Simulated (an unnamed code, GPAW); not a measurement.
## In2SeS (model structure) sheet: optical absorption

Wanted: the polarisability per area and the absorbance of a In2SeS (model structure) sheet. The structure is a model built here, which may or may not match a known phase. The cell is first relaxed with the unnamed code.

Program: GPAW 26.7.0. Level of theory: DFT, PBE, plane-wave PAW (GPAW data sets), scalar-relativistic, RPA, optical limit. Results are calculated unless marked as measured.

## 1. The structure

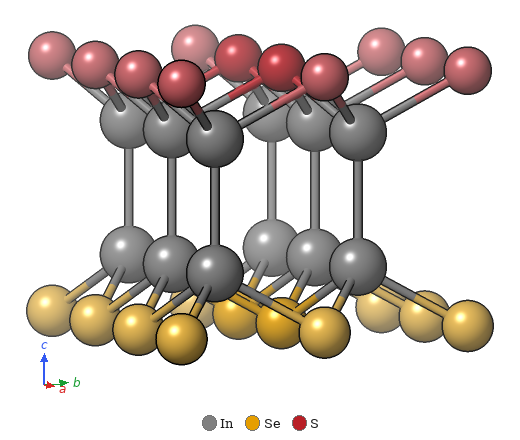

The cell as given, from the side, with the c axis up (indium grey, selenium orange, sulfur red). 2×1×1 cells are drawn. Some periodic images of atoms are drawn too.

The cell holds 4 atoms: 2 In, 1 Se and 1 S. Cell: a = 3.943 Å, b = 3.943 Å, c = 34.141 Å, α = 90.0°, β = 90.0°, γ = 120.0°. The Se of the upper face replaced by S in a single layer of InSe. Vacuum lies along c. The height across the vacuum is the one that the program set for its solve, not the one typed.

Coordinates:

```cif
data_structure
_symmetry_space_group_name_H-M 'P 1'
_symmetry_Int_Tables_number 1
_cell_length_a 3.9431
_cell_length_b 3.9431
_cell_length_c 34.1411
_cell_angle_alpha 90.000
_cell_angle_beta 90.000
_cell_angle_gamma 120.000
_cell_volume 459.70
loop_
_atom_site_label
_atom_site_type_symbol
_atom_site_fract_x
_atom_site_fract_y
_atom_site_fract_z
_atom_site_occupancy
In1 In 0.00000 0.00000 0.35191 1
In2 In 0.00000 0.00000 0.27218 1
Se3 Se 0.33333 0.66667 0.23632 1
S4 S 0.33333 0.66667 0.38777 1
```

## 2. Relaxation

Spectra hang on bond lengths, so the cell is first brought to its minimum.

This step: DFT, PBE, plane-wave PAW, default files, scalar-relativistic, relaxation (unnamed code).

Contents of input.yaml:

```yaml
crystal:
  lattice:
    - [3.9430565172, 0.0, 0.0]
    - [-1.9715282586, 3.4147871124, 0.0]
    - [0.0, 0.0, 21.30730456]
  atoms:
    - { symbol: In, position: [0.0, 0.0, 0.56387787] }
    - { symbol: In, position: [0.0, 0.0, 0.43612213] }
    - { symbol: Se, position: [0.3333333333, 0.6666666667, 0.37866672] }
    - { symbol: S, position: [0.3333333333, 0.6666666667, 0.62133328] }
  periodic: [true, true, false]
kpoints:
  mp_grid: { grid: [7, 7, 1] }
scf:
  occupations: { method: fermi_dirac, width: 0.05 }
hamiltonian:
  xc: pbe
output:
  forces: true
  stress: true
relax:
  f_tol: 0.02
  max_steps: 50
  cell: {}
```

Command:

```
dft run input.yaml --threads 1 --pin off --max-ram 4096MiB --backend cpu --events-out ev --progress --plain --runs-dir out
```

Numbers of over 12 decimals in the logs are rounded to 6 here.

Output:

```text
Warning: crystal.periodic: the lattice vector that does not repeat stood 0.000° off the slab's normal, 21.307 Å along it as the deck builds it. The run solves the slab on a vector along the normal, 34.141 Å long, with every atom where it was (on the deck's vector they left 16.14 Å outside them, and the widest stretch free of ions among them is 2.72 Å). A fractional position that the run reports is one of the run's ce [...]
crystal.periodic: the lattice vector that does not repeat stood 0.000° off the slab's normal, 21.307 Å along it as the deck builds it. The run solves the slab on a vector along the normal, 34.141 Å long, with every atom where it was (on the deck's vector they left 16.14 Å outside them, and the widest stretch free of ions among them is 2.72 Å). A fractional position that the run reports is one of the run's cell, which [...]
Engine: dft, aarch64-unknown-linux-gnu
Pseudopotentials: kind: paw
Pseudopotential: In, paw, valence charge 13, recommended cutoff 420 eV (normal), In.paw
Pseudopotential: Se, paw, valence charge 16, recommended cutoff 420 eV (normal), Se.paw
Pseudopotential: S, paw, valence charge 6, recommended cutoff 420 eV (normal), S.paw
Functional definition: PBE
  parameter kappa = 0.804
  parameter beta = 0.066725
  exchange = pbe_x(kappa = kappa, mu = beta*pi^2/3)
  correlation = pbe_c(beta = beta)
Crystal: 4 atoms, lattice volume = 459.700 Å³
Basis set: ecut = 420 eV, 9091 PW (Γ), exchange–correlation on 54×54×480 points (8 copies of the dense FFT grid, shifted against one another)
Bands: 29, of which v1, the nominal top of the filled ones, is band 24 counted from 1 (23 counted from 0)
Symmetry: 6 space group operations
Space group: P3m1 (ITA 156), of the structure as read, at distance tolerance 7.7e-5 Å
k-points: 8 of 49 (time reversal used)
Non-local potential: In, projectors of the file, l = 0: 2, l = 1: 2, l = 2: 2, l = 3: 2
Non-local potential: Se, projectors of the file, l = 0: 2, l = 1: 2, l = 2: 3, l = 3: 1
Non-local potential: S, projectors of the file, l = 0: 2, l = 1: 2, l = 2: 2
PAW form: soft (Blöchl's): semilocal exchange-correlation on the pseudo side does not see the compensation charge
PAW one-centre angular grid: In, 590 points (default); XC on 64 Gauss nodes
PAW one-centre angular grid: Se, 590 points (default); XC on 64 Gauss nodes
PAW one-centre angular grid: S, 110 points (default); XC on 64 Gauss nodes
Initial density: superposition of atomic densities (neutral atoms: chi_scale 0, normalization atom), corrected by the library's trained network
Initial wavefunctions: pseudopotential atomic-orbital guess
Functional: x = pbe(κ = 0.804, μ = 0.219515), c = pbe(β = 0.066725)
SCF iter   1: F=—  HF=-17568.806471 eV  |F-HF|=—  |Δ(HF+E_count)|=         —  Δρ=1.03e-3  dr2=1.66e-2  ethr=1.77e-3  ⟨swp⟩=12.4  Hψ=1496  notcnv=0
preconditioner: auto → Resta (q_TF=auto, 1.872 Å⁻¹)  ε∞=1.6  [insulator: Δε(μ)=1.756 eV  Ē_g=13.640 eV  σ=0.050 eV  W_gap=1.00  n_scr=38 (ndim 8)  ℏωp=10.7 eV  f_vac=0.743  D(μ)=0.00/eV (n_scr^D=0)  ε∞_Penn≈1.6  vacuum switching on, ρ_ref=1.3e-2 e/Å³]
SCF iter   2: F=—  HF=-17568.808915 eV  |F-HF|=—  |Δ(HF+E_count)|=   2.44e-3  Δρ=7.59e-4  dr2=3.40e-2  ethr=3.46e-5  ⟨swp⟩=3.4  Hψ=568  notcnv=0  defer=6
SCF iter   3: F=—  HF=-17568.805620 eV  |F-HF|=—  |Δ(HF+E_count)|=   3.29e-3  Δρ=3.37e-4  dr2=4.34e-3  ethr=3.46e-5  ⟨swp⟩=2.5  Hψ=295  notcnv=0  defer=6
SCF iter   4: F=—  HF=-17568.805394 eV  |F-HF|=—  |Δ(HF+E_count)|=   2.26e-4  Δρ=1.65e-4  dr2=2.24e-4  ethr=9.03e-6  ⟨swp⟩=2.4  Hψ=272  notcnv=0  defer=6
SCF iter   5: F=—  HF=-17568.805498 eV  |F-HF|=—  |Δ(HF+E_count)|=   1.04e-4  Δρ=7.25e-5  dr2=2.09e-5  ethr=4.66e-7  ⟨swp⟩=3.2  Hψ=422  notcnv=0  defer=6
SCF iter   6: F=—  HF=-17568.805619 eV  |F-HF|=—  |Δ(HF+E_count)|=   1.21e-4  Δρ=2.05e-5  dr2=2.12e-6  ethr=4.36e-8  ⟨swp⟩=3.2  Hψ=479  notcnv=0  defer=6
SCF iter   7: F=—  HF=-17568.805625 eV  |F-HF|=—  |Δ(HF+E_count)|=   5.57e-6  Δρ=7.03e-6  dr2=2.13e-7  ethr=4.42e-9  ⟨swp⟩=3.0  Hψ=385  notcnv=0  defer=6
SCF iter   8: F=-17568.805625 eV  HF=-17568.805625 eV  |F-HF|=2.37e-8  |Δ(HF+E_count)|=   2.85e-7  Δρ=1.61e-6  dr2=1.43e-8  ethr=2.08e-10  ⟨swp⟩=6.0  Hψ=1026  notcnv=0
SCF 1 converged in 8 iterations: F = -17568.805625 eV  dr2 = 1.43e-8
  greatest PAW one-centre occupation: 1.000 electrons in one spin orbital (limit 2), on the Se atom at site 2 (counted from 0), in its partial waves of l = 2
relax step   1: F+E_penalty+E_count = -17568.80562489 eV  Δ(F+E_penalty+E_count) = +0.000e0 eV  max|allowed force component| = 9.506e-1 eV/Å  Δτ_max = 0.0000 Å  P = +1.888 N/m  Ω = 459.700 Å³  fix = [c, alpha, beta]  reactions: c +0.000 N/m  (8 SCF iters, dr2 threshold 1.00e-7 eV, accepted)
Crystal: 4 atoms, lattice volume = 467.336 Å³
Basis set: ecut = 420 eV, 9247 PW (Γ), exchange–correlation on 54×54×480 points (8 copies of the dense FFT grid, shifted against one another)
Initial density: handed on by an earlier stage of this run
Initial wavefunctions: those handed on with the density
iter 1 solved again at ethr=1.00e-3 eV; its pass at ethr=3.10e-3 eV (dr2=4.81e-1 eV) is discarded
SCF iter   1: F=—  HF=-17568.922045 eV  |F-HF|=—  |Δ(HF+E_count)|=         —  Δρ=4.20e-3  dr2=4.81e-1  ethr=1.00e-3  ⟨swp⟩=1.6  Hψ=1642  notcnv=0
preconditioner: auto → Resta (q_TF=auto, 1.867 Å⁻¹)  ε∞=1.6  [insulator: Δε(μ)=1.571 eV  Ē_g=13.460 eV  σ=0.050 eV  W_gap=1.00  n_scr=50 (ndim 8)  ℏωp=10.6 eV  f_vac=0.735  D(μ)=0.00/eV (n_scr^D=0)  ε∞_Penn≈1.6  vacuum switching on, ρ_ref=1.3e-2 e/Å³]
SCF iter   2: F=—  HF=-17569.101141 eV  |F-HF|=—  |Δ(HF+E_count)|=   1.79e-1  Δρ=6.44e-3  dr2=2.61e0  ethr=1.00e-3  ⟨swp⟩=6.4  Hψ=581  notcnv=0  defer=3  recentre
SCF iter   3: F=—  HF=-17568.877048 eV  |F-HF|=—  |Δ(HF+E_count)|=   2.24e-1  Δρ=2.68e-3  dr2=7.59e-2  ethr=1.00e-3  ⟨swp⟩=5.9  Hψ=436  notcnv=0  defer=5
SCF iter   4: F=—  HF=-17568.866661 eV  |F-HF|=—  |Δ(HF+E_count)|=   1.04e-2  Δρ=6.36e-4  dr2=1.60e-3  ethr=1.58e-4  ⟨swp⟩=3.4  Hψ=443  notcnv=0  defer=6
SCF iter   5: F=—  HF=-17568.867095 eV  |F-HF|=—  |Δ(HF+E_count)|=   4.34e-4  Δρ=2.42e-4  dr2=2.30e-4  ethr=3.32e-6  ⟨swp⟩=3.2  Hψ=531  notcnv=0  defer=6
SCF iter   6: F=—  HF=-17568.867085 eV  |F-HF|=—  |Δ(HF+E_count)|=   1.03e-5  Δρ=7.12e-5  dr2=1.94e-5  ethr=4.79e-7  ⟨swp⟩=2.6  Hψ=469  notcnv=0  defer=6
SCF iter   7: F=—  HF=-17568.867088 eV  |F-HF|=—  |Δ(HF+E_count)|=   3.85e-6  Δρ=1.80e-5  dr2=1.86e-6  ethr=4.03e-8  ⟨swp⟩=3.1  Hψ=506  notcnv=0  defer=6
SCF iter   8: F=—  HF=-17568.867090 eV  |F-HF|=—  |Δ(HF+E_count)|=   1.21e-6  Δρ=9.38e-6  dr2=5.44e-7  ethr=8.33e-10  ⟨swp⟩=6.8  Hψ=1057  notcnv=0
SCF iter   9: F=-17568.867090 eV  HF=-17568.867090 eV  |F-HF|=1.18e-7  |Δ(HF+E_count)|=   1.11e-7  Δρ=4.16e-6  dr2=1.94e-7  ethr=8.33e-10  ⟨swp⟩=5.4  Hψ=866  notcnv=0
SCF 2 converged in 9 iterations: F = -17568.867090 eV  dr2 = 1.94e-7
relax step   2: F+E_penalty+E_count = -17568.86708959 eV  Δ(F+E_penalty+E_count) = -6.146e-2 eV  max|allowed force component| = 7.003e-1 eV/Å  Δτ_max = 0.1975 Å  P = +0.441 N/m  Ω = 467.336 Å³  energy of the carried Pulay correction = -3.573e-4 eV  fix = [c, alpha, beta]  reactions: c +0.000 N/m  (9 SCF iters, dr2 threshold 4.00e-7 eV, accepted)
Crystal: 4 atoms, lattice volume = 470.421 Å³
Basis set: ecut = 420 eV, 9271 PW (Γ), exchange–correlation on 54×54×480 points (8 copies of the dense FFT grid, shifted against one another)
iter 1 solved again at ethr=1.37e-4 eV; its pass at ethr=3.10e-3 eV (dr2=6.56e-2 eV) is discarded
SCF iter   1: F=—  HF=-17568.922473 eV  |F-HF|=—  |Δ(HF+E_count)|=         —  Δρ=1.64e-3  dr2=6.74e-2  ethr=1.37e-4  ⟨swp⟩=2.2  Hψ=1474  notcnv=0
preconditioner: auto → Resta (q_TF=auto, 1.865 Å⁻¹)  ε∞=1.6  [insulator: Δε(μ)=1.533 eV  Ē_g=13.484 eV  σ=0.050 eV  W_gap=1.00  n_scr=50 (ndim 8)  ℏωp=10.6 eV  f_vac=0.740  D(μ)=0.00/eV (n_scr^D=0)  ε∞_Penn≈1.6  vacuum switching on, ρ_ref=1.3e-2 e/Å³]
SCF iter   2: F=—  HF=-17568.943266 eV  |F-HF|=—  |Δ(HF+E_count)|=   2.08e-2  Δρ=2.25e-3  dr2=2.89e-1  ethr=1.37e-4  ⟨swp⟩=6.6  Hψ=523  notcnv=0  defer=1  recentre
SCF iter   3: F=—  HF=-17568.916021 eV  |F-HF|=—  |Δ(HF+E_count)|=   2.72e-2  Δρ=1.02e-3  dr2=1.06e-2  ethr=1.37e-4  ⟨swp⟩=5.0  Hψ=430  notcnv=0  defer=7
SCF iter   4: F=—  HF=-17568.914537 eV  |F-HF|=—  |Δ(HF+E_count)|=   1.48e-3  Δρ=2.40e-4  dr2=4.29e-4  ethr=2.21e-5  ⟨swp⟩=2.9  Hψ=411  notcnv=0  defer=7
SCF iter   5: F=—  HF=-17568.914559 eV  |F-HF|=—  |Δ(HF+E_count)|=   2.20e-5  Δρ=8.92e-5  dr2=3.27e-5  ethr=8.95e-7  ⟨swp⟩=3.2  Hψ=467  notcnv=0  defer=7
SCF iter   6: F=—  HF=-17568.914615 eV  |F-HF|=—  |Δ(HF+E_count)|=   5.64e-5  Δρ=2.58e-5  dr2=3.29e-6  ethr=6.82e-8  ⟨swp⟩=2.4  Hψ=452  notcnv=0  defer=7
SCF iter   7: F=-17568.914616 eV  HF=-17568.914616 eV  |F-HF|=2.18e-7  |Δ(HF+E_count)|=   3.48e-7  Δρ=8.10e-6  dr2=2.76e-7  ethr=8.33e-10  ⟨swp⟩=4.9  Hψ=1302  notcnv=0
SCF 3 converged in 7 iterations: F = -17568.914616 eV  dr2 = 2.76e-7
relax step   3: F+E_penalty+E_count = -17568.91461593 eV  Δ(F+E_penalty+E_count) = -4.753e-2 eV  max|allowed force component| = 1.487e-1 eV/Å  Δτ_max = 0.0863 Å  P = +0.360 N/m  Ω = 470.421 Å³  energy of the carried Pulay correction = -5.000e-4 eV  fix = [c, alpha, beta]  reactions: c +0.000 N/m  (7 SCF iters, dr2 threshold 4.00e-7 eV, accepted)
[...]
relax step   4: F+E_penalty+E_count = -17568.91620449 eV  Δ(F+E_penalty+E_count) = -1.589e-3 eV  max|allowed force component| = 1.267e-2 eV/Å  Δτ_max = 0.0122 Å  P = +0.148 N/m  Ω = 472.247 Å³  energy of the carried Pulay correction = -5.840e-4 eV  fix = [c, alpha, beta]  reactions: c +0.000 N/m  (6 SCF iters, dr2 threshold 4.00e-7 eV, accepted)
[...]
relax step   5: F+E_penalty+E_count = -17568.91633966 eV  Δ(F+E_penalty+E_count) = -1.352e-4 eV  max|allowed force component| = 5.095e-3 eV/Å  Δτ_max = 0.0015 Å  P = +0.008 N/m  Ω = 473.833 Å³  energy of the carried Pulay correction = -6.567e-4 eV  fix = [c, alpha, beta]  reactions: c +0.000 N/m  (6 SCF iters, dr2 threshold 2.36e-8 eV, accepted)
Initial wavefunctions: pseudopotential atomic-orbital guess (no wavefunctions were taken with the density)
iter 1 solved again at ethr=2.77e-7 eV; its pass at ethr=3.10e-3 eV (dr2=1.33e-4 eV) is discarded
SCF iter   1: F=—  HF=-17568.909442 eV  |F-HF|=—  |Δ(HF+E_count)|=         —  Δρ=1.67e-4  dr2=4.08e-6  ethr=2.77e-7  ⟨swp⟩=5.1  Hψ=2364  notcnv=0
preconditioner: auto → Resta (q_TF=auto, 1.863 Å⁻¹)  ε∞=1.6  [insulator: Δε(μ)=1.504 eV  Ē_g=13.469 eV  σ=0.050 eV  W_gap=1.00  n_scr=50 (ndim 8)  ℏωp=10.5 eV  f_vac=0.740  D(μ)=0.00/eV (n_scr^D=0)  ε∞_Penn≈1.6  vacuum switching on, ρ_ref=1.3e-2 e/Å³]
SCF iter   2: F=—  HF=-17568.914329 eV  |F-HF|=—  |Δ(HF+E_count)|=   4.89e-3  Δρ=8.36e-5  dr2=2.14e-6  ethr=8.50e-9  ⟨swp⟩=4.1  Hψ=571  notcnv=0
SCF iter   3: F=—  HF=-17568.916247 eV  |F-HF|=—  |Δ(HF+E_count)|=   1.92e-3  Δρ=3.73e-5  dr2=6.25e-6  ethr=4.47e-9  ⟨swp⟩=3.4  Hψ=379  notcnv=0  recentre
SCF iter   4: F=—  HF=-17568.916750 eV  |F-HF|=—  |Δ(HF+E_count)|=   5.03e-4  Δρ=1.68e-5  dr2=8.37e-7  ethr=4.47e-9  ⟨swp⟩=2.2  Hψ=281  notcnv=0
SCF iter   5: F=—  HF=-17568.916911 eV  |F-HF|=—  |Δ(HF+E_count)|=   1.61e-4  Δρ=6.60e-6  dr2=4.72e-8  ethr=1.74e-9  ⟨swp⟩=2.1  Hψ=295  notcnv=0
SCF iter   6: F=—  HF=-17568.916960 eV  |F-HF|=—  |Δ(HF+E_count)|=   4.96e-5  Δρ=1.15e-6  dr2=4.27e-9  ethr=9.84e-11  ⟨swp⟩=3.2  Hψ=372  notcnv=0
SCF iter   7: F=—  HF=-17568.916963 eV  |F-HF|=—  |Δ(HF+E_count)|=   2.60e-6  Δρ=2.41e-7  dr2=2.56e-10  ethr=8.90e-12  ⟨swp⟩=3.1  Hψ=460  notcnv=0
SCF iter   8: F=-17568.916963 eV  HF=-17568.916963 eV  |F-HF|=7.92e-9  |Δ(HF+E_count)|=   2.13e-7  Δρ=5.47e-8  dr2=1.70e-11  ethr=1.00e-12  ⟨swp⟩=6.9  Hψ=1673  notcnv=0
SCF 6 converged in 8 iterations: F = -17568.916963 eV  dr2 = 1.70e-11
relax step   6: F+E_penalty+E_count = -17568.91696329 eV  Δ(F+E_penalty+E_count) = -6.236e-4 eV  max|allowed force component| = 4.953e-3 eV/Å  Δτ_max = 0.0000 Å  P = +0.006 N/m  Ω = 473.833 Å³  fix = [c, alpha, beta]  reactions: c +0.000 N/m  stress off target by 5.69e-3 N/m on what of the cell is left free  SCF on the basis re-selected at this cell (its energy is not comparable with the rows above)  (8 SCF iters)
basis re-selected at this cell: Δ(F+E_penalty+E_count) = -6.236e-4 eV, ΔP = -0.003 N/m vs the last step (what re-selecting the basis moved, of the pressure what is left beyond the Pulay correction that the steps carried, after the strain that the cell walked since its last selection, with what the two solves' SCF thresholds leave and, on support functions, any second-order correction that the steps lacked; it is no m [...]
SCF converged after 8 iterations
Free energy (F): -17568.916963 eV
Harris-Foulkes:  -17568.916963 eV  (|F-HF|=7.92e-9)
Internal energy: -17568.916963 eV  (E = F + TS)
E sigma→0 (E₀):  -17568.916963 eV
Entropy (-TS):   -0.000000 eV (-0.000 meV/atom)
Fermi energy:    -5.326962 eV
--- Per-component energies (eV) ---
  E_band       = -1115.190038
  E_kinetic    = 708.673192
  E_local      = -98122.350956  (includes V_loc(G=0)·N_el)
  E_nonlocal   = 167.534318
  E_hartree    = 48453.430662
  E_xc         = -630.291347
  E_vxc        = -381.965268  (∫ρ·V_xc dr)
  E_paw        = -10822.230250  (= ΣΔE_a)
  E_vpaw       = -393.941939  (= ΣTr[D̂ρ^β])
  E_aug_tail   = -0.000546  (compensation charges beyond the density's cutoff)
  E_ewald      = 42676.317965
  E_smearing   = -0.000000  (= −TS)
  E_closure    = 0.000000  (closes the sum)
  Σ components = -17568.916963   (vs F -17568.916963, Δ=0.00e0)
--- Forces (eV/Å), atoms counted from 1 ---
  atom   1  In     0.00000000     0.00000000    -0.00102237
  atom   2  In     0.00000000     0.00000000     0.00495283
  atom   3  Se    -0.00000000     0.00000000    -0.00353602
  atom   4  S     -0.00000000     0.00000000    -0.00039420
  max |Σ_I F_I| component: 2.28e-7 eV/Å
--- 2D stress c σ (N/m, compression-positive) ---
        0.005690      -0.000000      -0.000000
       -0.000000       0.005690      -0.000000
       -0.000000      -0.000000       0.000000
  P = ½ c Tr σ = 0.0057 N/m
--- Relaxed structure (5 steps of the walk, 5 accepted, 1 SCFs on fresh bases) ---
  F+E_penalty+E_count = -17568.91696329 eV   max|allowed force component| = 4.953e-3 eV/Å   (the final SCF, on the basis selected at the relaxed cell)
  cell:  # Å, volume = 473.8334 Å³
    - [4.003211, 0.0, 0]
    - [-2.001606, 3.466882, 0]
    - [0, 0, 34.141141]
  atoms:
    - { symbol: In, position: [0, 3.7007434152017775e-17, 0.354815] }
    - { symbol: In, position: [0, 3.7007434152017775e-17, 0.272038] }
    - { symbol: Se, position: [0.333333, 0.666667, 0.233445] }
    - { symbol: S, position: [0.333333, 0.666667, 0.387891] }
```

Run time: 62 s. Hardware: 1 thread of Arm Neoverse V1, shared host; peak memory 0.55 GiB.

With the open boundary the program solves in a cell lengthened to 34.1 Å along the normal; volumes below are of that cell.

Step by step:

| step | energy less that of the first step (eV) | largest force component (eV/Å) | volume (Å³) |
| --- | --- | --- | --- |
| 1 | 0.0000 | 0.9506 | 459.70 |
| 2 | -0.0615 | 0.7003 | 467.34 |
| 3 | -0.1090 | 0.1487 | 470.42 |
| 4 | -0.1106 | 0.0127 | 472.25 |
| 5 | -0.1107 | 0.0051 | 473.83 |
| 6* | -0.1113 | 0.0050 | 473.83 |

Relaxation steps marked * repeat the geometry before them on a plane-wave basis chosen anew for their cell, so energy and pressure can jump there.

Forces are held to the 6 operations that the run works with; a distortion that breaks them can't arise in this run.

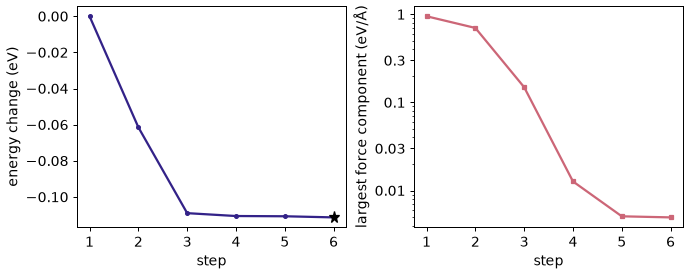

Energy and largest force along the relaxation. Stars mark steps on a basis chosen anew.

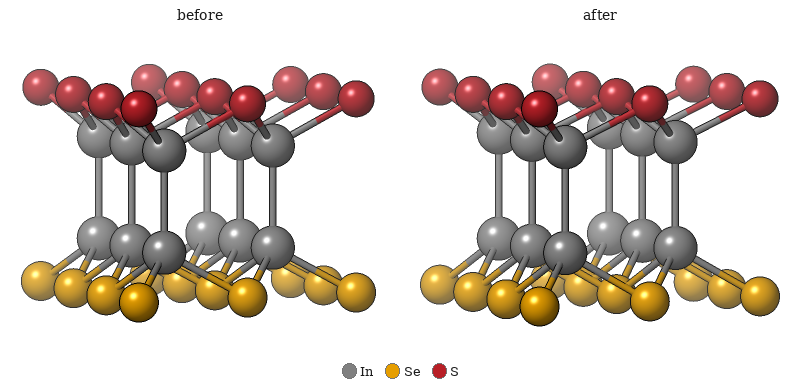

Before and after, at one scale.

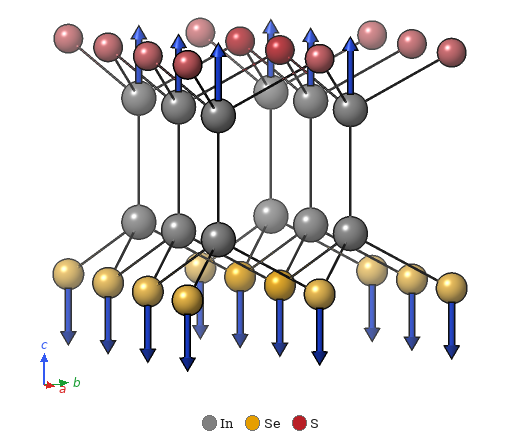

Displacements in the relaxation, exaggerated, measured against the changing cell; the longest in the cell stands for 0.10 Å. 2×1×1 cells are drawn. Some periodic images of atoms are drawn too.

| cell as run | before | after | change |
| --- | --- | --- | --- |
| a (Å) | 3.943 | 4.003 | +1.5 % |
| b (Å) | 3.943 | 4.003 | +1.5 % |

The atoms that moved most (Å, along periodic axes as changes of fractional coordinates times the final cell, across vacuum about the mean position):

| atom | dx | dy | dz | length |
| --- | --- | --- | --- | --- |
| In1 | 0.000 | 0.000 | 0.099 | 0.099 |
| Se3 | 0.000 | 0.000 | -0.098 | 0.098 |

The relaxed structure:

```xyz
4
Lattice="4.0032 0.0000 0.0000 -2.0016 3.4669 0.0000 0.0000 0.0000 34.1411" Properties=species:S:1:pos:R:3
In    0.0000    0.0000   12.1138
In    0.0000    0.0000    9.2877
Se    0.0000    2.3113    7.9701
S     0.0000    2.3113   13.2430
```

The relaxation ends with a largest force component of 0.0050 eV/Å.

(Part 1 of 2 ends here.)

[Machine, clock and banner lines and Python warnings are left out of the logs.]

[Logs are printed without paths, hosts, clocks, repeated set-up lines and the standing remarks that a program may print on its own settings, such as how far it seeks lower states.]

[Hosts, paths, dates, database ids (printed as entryN), source tags and the programs' standing remarks are cut or masked in the printed files.]
